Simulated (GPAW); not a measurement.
Consider GeS (Pnma).

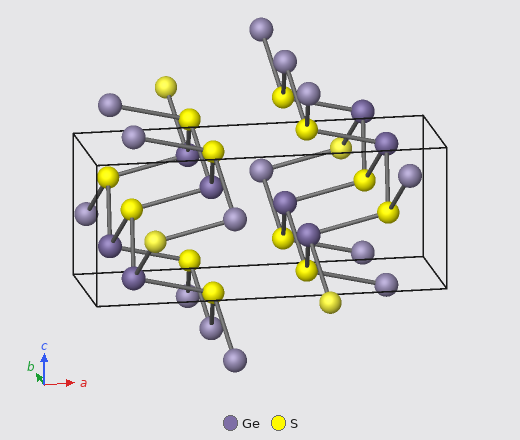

The structure (germanium purple, sulfur yellow). 1×2×1 cells are drawn. Some periodic images of atoms are drawn too.

```xyz
8
Lattice="10.4810 0.0000 0.0000 0.0000 3.6460 0.0000 0.0000 0.0000 4.2990" Properties=species:S:1:pos:R:3 pbc="T T T"
Ge    9.2013    2.7345    3.7500
Ge    6.5202    0.9115    1.6005
Ge    3.9608    2.7345    2.6985
Ge    1.2797    0.9115    0.5490
S     1.5774    2.7345    2.1396
S     3.6631    0.9115    4.2891
S     6.8179    2.7345    0.0099
S     8.9036    0.9115    2.1594
```

Absorber: atom 1, with 2 S at 2.44 Å and 1 S at 2.45 Å (distorted pyramidal, site symmetry m). Method: GPAW, PBE, full core hole (charged cell), 16-atom cell with 5.6 Å between holes, 5×5×3 k points, dipole transitions, Gaussian full width 1.96 eV up to 4 eV, rising linearly to 3.5 eV at 25 eV.

**Question.** What does the Ge K edge look like?

Main maxima up to 29 eV above the zero (height): 1.0 eV (3.20) and 15.0 eV (0.80). A K edge sees empty p states on the absorber. 

The Ge K spectrum (energy from the lowest empty level; intensity scaled to a mean of 1 over the first 20 eV; polarised curves are means over the symmetry-equivalent atoms):

| E (eV) | isotropic | ε ∥ x | ε ∥ y | ε ∥ z |
| --- | --- | --- | --- | --- |
| -2.0 | 0.04 | 0.03 | 0.04 | 0.05 |
| -0.5 | 1.21 | 1.01 | 1.27 | 1.33 |
| 1.0 | 3.20 | 3.06 | 3.18 | 3.37 |
| 2.5 | 2.03 | 1.98 | 2.28 | 1.82 |
| 4.0 | 0.98 | 1.17 | 0.91 | 0.86 |
| 5.5 | 0.53 | 0.58 | 0.47 | 0.53 |
| 7.0 | 0.47 | 0.51 | 0.50 | 0.41 |
| 8.5 | 0.60 | 0.65 | 0.56 | 0.59 |
| 10.0 | 0.65 | 0.56 | 0.66 | 0.72 |
| 11.5 | 0.72 | 0.61 | 0.78 | 0.77 |
| 13.0 | 0.78 | 0.76 | 0.81 | 0.77 |
| 14.5 | 0.80 | 0.78 | 0.81 | 0.81 |
| 16.0 | 0.79 | 0.77 | 0.80 | 0.78 |
| 17.5 | 0.73 | 0.78 | 0.74 | 0.68 |
| 19.0 | 0.73 | 0.79 | 0.72 | 0.67 |
| 20.5 | 0.73 | 0.77 | 0.75 | 0.69 |
| 22.0 | 0.74 | 0.73 | 0.75 | 0.74 |
| 23.5 | 0.73 | 0.72 | 0.71 | 0.75 |
| 25.0 | 0.72 | 0.72 | 0.69 | 0.74 |
| 26.5 | 0.72 | 0.71 | 0.67 | 0.79 |
| 28.0 | 0.71 | 0.71 | 0.63 | 0.79 |
| 29.5 | 0.67 | 0.68 | 0.61 | 0.72 |

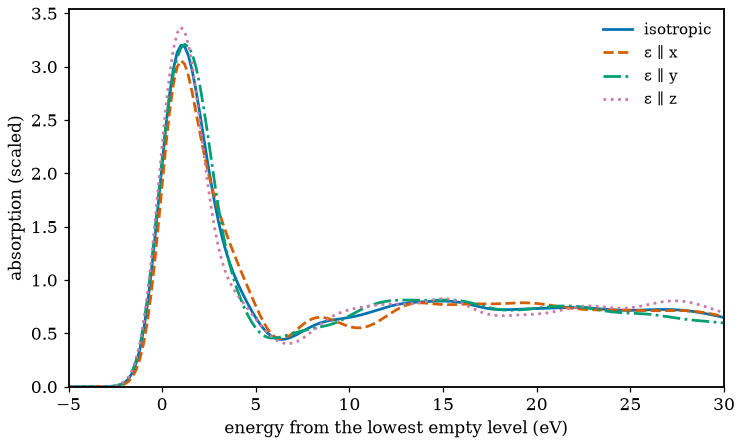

The Ge K edge.

The script folds with a Gaussian, whereas the core hole's own line is a Lorentzian, so the onset is too steep and the first peak too high. The holes are only 5.6 Å apart, so the shape is probably not converged with cell size; no larger cell was run here. Lifetime broadening is put in by hand, and intensities beyond about 20 eV depend on it and on the partial waves; weight that the partial waves miss at high energy is lost. The structure is a published determination, not relaxed.

What the underlying runs cost (GPAW, PBE, GeS, cutoff 430 eV), all on 4 MPI ranks of Arm Neoverse V1, shared host:

| run | atoms | k-mesh | spectrum's k-mesh | empty bands | core hole | wall time |
| --- | --- | --- | --- | --- | --- | --- |
| SCF | 8 | 3×7×6 | – | – | – | 35 s |
| core-level spectrum | 16 | 3×3×2 | 5×5×3 | 198 | FCH | 7.6 min |

[Banner, clock and machine lines of the logs are left out without a mark of their own.]

[Logs are printed without paths, hosts, clocks, repeated set-up lines and the standing remarks that a program may print on its own settings, such as how far it seeks lower states.]

[Hosts, paths, dates, database ids (printed as entryN), source tags and the programs' standing remarks are cut or masked in the printed files.]

[Lists of maxima count a maximum above −3 eV only where it reaches 4 % of the highest in the window and stands out from its surroundings by 2 % of it (1.5 % where it reaches 55 %); shoulders and weaker maxima are passed over, and of the rest the first, up to two pre-edge ones and the few strongest are named.]
